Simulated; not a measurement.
# Ru_Al in AlH₃: formation energy and charge states

Ru on an Al site (Ru_Al) in AlH₃ (R3̄c), in a supercell of 64 atoms, by r²SCAN, at geometries from PBEsol. Formation energies are given with chemical potentials of the pure elements. For Al that is the Al-rich limit. Other conditions shift all charge states alike, by an amount that depends on the compounds of Ru too. The solid line is the lowest formation energy, dotted lines continue each charge state, and the slope is the charge.

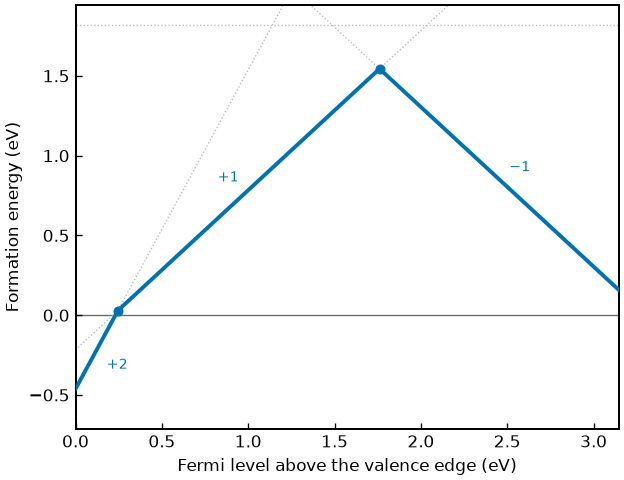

## Exercises

1. Which charge state is the lowest with the Fermi level 1.3 eV above the valence edge, and what does the defect cost there?
2. Where is the level ε(+2/+1)?

## Answers

1. +1, at 1.08 eV.
2. 0.25 eV above the valence edge, which is 2.90 eV below the conduction edge.

Where a line runs below zero the crystal would take up the defect until the Fermi level has moved. Charge states from +2 to −1 were run. The corrections for finite cell size reach 1.65 eV. The gap is 3.15 eV in r²SCAN, as a rule still less than the measured one. The chemical potential of Ru is that of the pure element; where a compound with the host's elements holds it more firmly, the true limit is lower, which raises all these energies alike and leaves the levels alone. The host's structure is taken as given; whether AlH₃ has it at room conditions isn't tested.

Unless a measurement is named, the values are calculated.

Measured cost of this study's runs, whether or not they are used above, all on 2 threads of Arm Neoverse V2, shared host:

| run | level | formula | atoms | charge | k-mesh | cutoff | runs | wall time |
| --- | --- | --- | --- | --- | --- | --- | --- | --- |
| SCF | r2SCAN | Al15H48Ru | 64 | -1 | 1×1×1 | 500 eV | 1 | 14 s |
| SCF and fields at the nuclei | r2SCAN, spin-polarised | Al15H48Ru | 64 | -1 | 1×1×1 | 500 eV | 2 | 66 s each |
| SCF and fields at the nuclei | r2SCAN, spin-polarised | Al15H48Ru | 64 | 0 | 1×1×1 | 500 eV | 3 | 62 to 64 s each |
| SCF | r2SCAN | Al15H48Ru | 64 | +1 | 1×1×1 | 500 eV | 1 | 13 s |
| SCF and fields at the nuclei | r2SCAN, spin-polarised | Al15H48Ru | 64 | +1 | 1×1×1 | 500 eV | 2 | 60 to 63 s each |
| SCF and fields at the nuclei | r2SCAN, spin-polarised | Al15H48Ru | 64 | +2 | 1×1×1 | 500 eV | 2 | 61 to 62 s each |
| SCF and bands | r2SCAN | AlH3 | 8 | 0 | 2×2×2 | 500 eV | 1 | 5.3 s |
| place-levels (post-processing) | r2SCAN | Al15H48Ru | 64 | 0 | – | – | 1 | 0.54 s |

Each time is that of one step. Some steps read the files of earlier runs, which need not all be listed here.
